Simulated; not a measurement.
# Charge states of N_O in MgO

N on an O site (N_O) in MgO (Fm3̄m), in a supercell of 54 atoms. The total energies were computed with r²SCAN. Formation energies are given with chemical potentials of the pure elements. For O that is the O-rich limit. Other conditions shift all charge states alike, by an amount that depends on the compounds of N too. Each straight piece belongs to one charge state, whose charge is the slope; dots mark the transition levels.

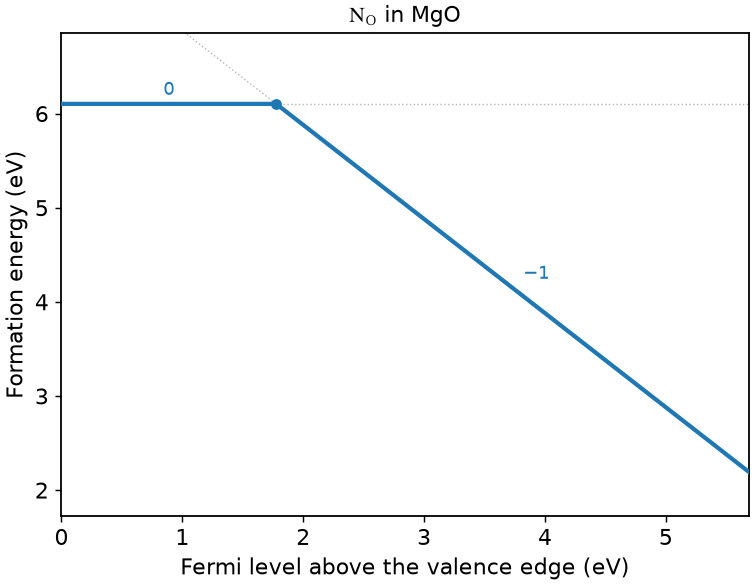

**Which charge state is the lowest with the Fermi level 4.5 eV above the valence edge, and what does the defect cost there?** −1, at 3.38 eV.

**Where is the level ε(0/−1)?** 1.78 eV above the valence edge, which is 3.91 eV below the conduction edge.

**Does it act as a donor or an acceptor when the Fermi level is in the middle of the gap?** As an acceptor: it is negatively charged.

Charge states from 0 to −1 were run. Charged states carry corrections for the periodic images and the potential's zero, of up to 0.27 eV. The gap is 5.68 eV in r²SCAN, as a rule still less than the measured one. The chemical potential of N is that of the pure element; where a compound with the host's elements holds it more firmly, the true limit is lower, which raises all these energies alike and leaves the levels alone.

Measured cost of this study's runs, whether or not they are used above, all on 4 threads of Arm Neoverse V1, shared host:

| run | level | formula | atoms | charge | k-mesh | cutoff | wall time |
| --- | --- | --- | --- | --- | --- | --- | --- |
| cell relaxation | r2SCAN | MgO | 2 | 0 | 11×11×11 | 500 eV | 2.5 s |
| SCF | r2SCAN | MgO | 2 | 0 | 11×11×11 | 500 eV | 0.6 s |
| SCF | r2SCAN | MgO | 54 | 0 | 1×1×1 | 500 eV | 5.7 s |
| relaxation of atoms | r2SCAN | Mg27NO26 | 54 | -1 | 1×1×1 | 500 eV | 52 s |
| relaxation of atoms | r2SCAN, spin-polarised | Mg27NO26 | 54 | 0 | 1×1×1 | 500 eV | 6 min |
| SCF and bands | r2SCAN | MgO | 2 | 0 | 3×3×3 | 500 eV | 0.9 s |
| SCF, from a saved state | r2SCAN | Mg27NO26 | 54 | -1 | 2×2×2 | 500 eV | 67 s |
| SCF, from a saved state | r2SCAN, spin-polarised | Mg27NO26 | 54 | 0 | 2×2×2 | 500 eV | 8.4 min |
| SCF and fields at the nuclei, from a saved state | r2SCAN, spin-polarised | Mg27NO26 | 54 | 0 | 2×2×2 | 500 eV | 3.7 min |
| SCF and bands | r2SCAN | MgO | 2 | 0 | 6×6×6 | 500 eV | 1.1 s |
| place-levels (post-processing) | r2SCAN | Mg27NO26 | 54 | 0 | – | – | 0.24 s |

Each time is that of one step. Some steps read the files of earlier runs, which need not all be listed here.
